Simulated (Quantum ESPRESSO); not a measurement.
# Does MnIr want to be a ferromagnet?

MnIr, tetragonal, space group P4/mmm (No. 123), a = 2.726 Å and c = 3.643 Å. The total spin moment was held at a series of values (the cell holds 2 atoms), computed with PBE in Quantum ESPRESSO (a plane-wave cutoff of 544 eV and 10 × 10 × 10 k-points). The second plot shows the slope dE/dM, which is the magnetic field needed to hold each moment. Energies count from the state without a moment.

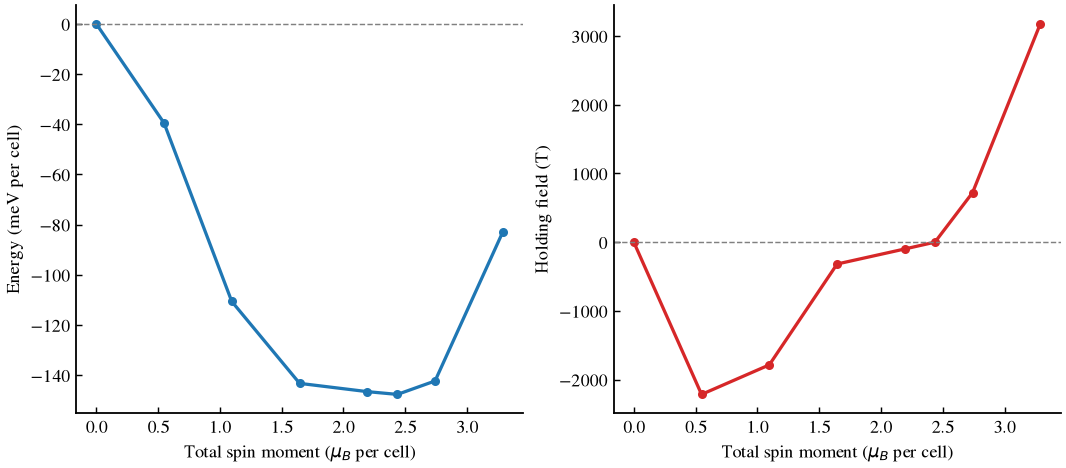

The energy falls as soon as a moment forms, so the state without spin is unstable, as by Stoner's criterion. A run with a free moment settles at 2.44 μB per cell, where the slope vanishes. The lowest point of the curve is 148 meV below the state without spin. Holding 3.29 μB would take about 3200 T. Antiferromagnetic orders need runs of their own, so this doesn't tell whether one of them lies lower.

Measured cost of this study's runs, whether or not they are used above (Quantum ESPRESSO's pw.x, SCF, PBE, spin-polarised, MnIr, 2 atoms, k-mesh 10×10×10, cutoff 544.2 eV): 8 runs, 47 to 59 s each, on 2 MPI ranks of Arm Neoverse V1, shared host.

[This study's Quantum ESPRESSO runs used version 7.5.]
